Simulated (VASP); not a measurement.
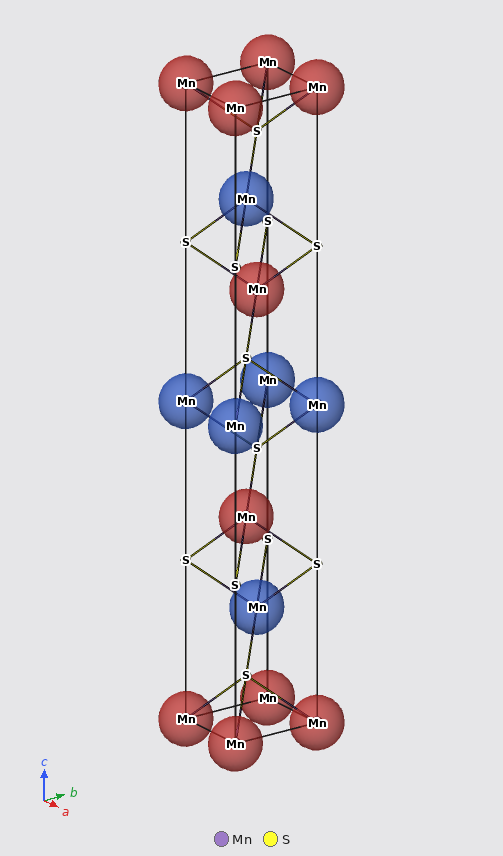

*MnS. Isosurfaces of the spin density (up minus down) at +0.5 (red) and −0.5 e/Å³ (blue), seen slightly off an axis. Sticks mark near contacts.*

Space group Fm-3m; computed pressure about −4 GPa in this cell; spin-polarised.

Computed with VASP Kohn-Sham DFT of a periodic cell, PBEsol, DFT+U, VASP PAW PBE potentials, recommended in VASP 6.6.1.

Describe the spin distribution.

The spin density sits on Mn: +4.4 μB (×3) and −4.4 μB (×3) in one cell of 12 atoms: antiferromagnetic in this solution, which needn't be the ground state, with some nearest magnetic neighbours parallel and some opposed. The cell of the calculation (4 atoms) carries 0.0 μB of net spin moment.

Run time: the PBEsol+U single point behind this (4 atoms in its input) took 99 s (wall time) on one MPI rank of AMD EPYC 9R45 (Zen 5). Launch command: `mpirun -np 1 vasp_std > vasp.out`. The host was shared with other jobs, which can slow a run.
